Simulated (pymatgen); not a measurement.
# X-ray and neutron powder patterns of Ca₂Mn₂O₅

Ca₂Mn₂O₅, orthorhombic, space group Pbam (No. 55); a = 5.480 Å, b = 10.377 Å and c = 3.834 Å (computed by DFT). Both patterns were computed from this one structure by kinematic theory, for Mo Kα₁ radiation (0.7093 Å) and neutrons of 1.5402 Å (nuclear scattering alone). The axis d doesn’t depend on the wavelength, so lines of the same planes stand at the same place.

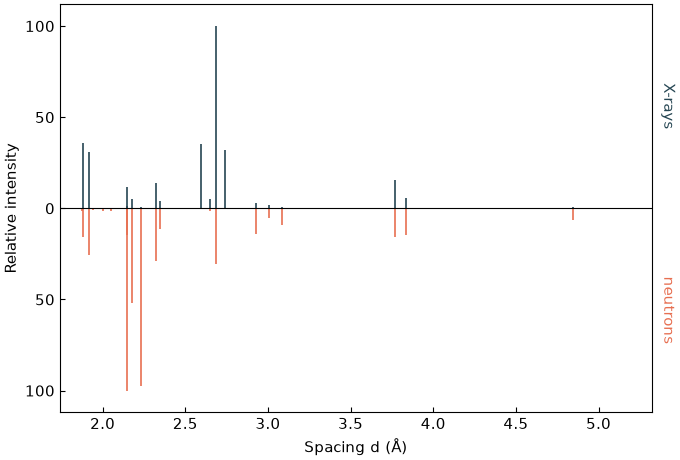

In the range that both cover, (121) (d = 2.687 Å) is the strongest line with X-rays and (041) (d = 2.149 Å) with neutrons. (041) goes from 1 % with X-rays to 100 % with neutrons. (121) goes from 100 % with X-rays to 31 % with neutrons. X-rays scatter from electrons, so Mn with 25 of them outweighs O with 8, and the atoms' scattering falls off towards small d. Neutrons scatter from nuclei, without such a fall-off, and with scattering lengths that have nothing to do with the number of electrons: −3.7 fm for Mn, 4.7 fm for Ca and 5.8 fm for O. The negative sign of Mn means a phase opposite to that of the other nuclei. The X-ray pattern was computed with the atoms at rest, the neutron pattern with B factors of 1.3 to 1.8 Å². Both patterns are scaled to their strongest line in the range shown; lines under about 0.5 % are missing. The structure is taken as given: this run doesn't tell whether it is the form that the compound takes at room conditions.

What the underlying runs cost (pymatgen, Ca2Mn2O5), all on 1 thread of Arm Neoverse V1, shared host:

| run | wall time |
| --- | --- |
| X-ray powder pattern | 1.5 s |
| neutron powder pattern | 1.5 s |
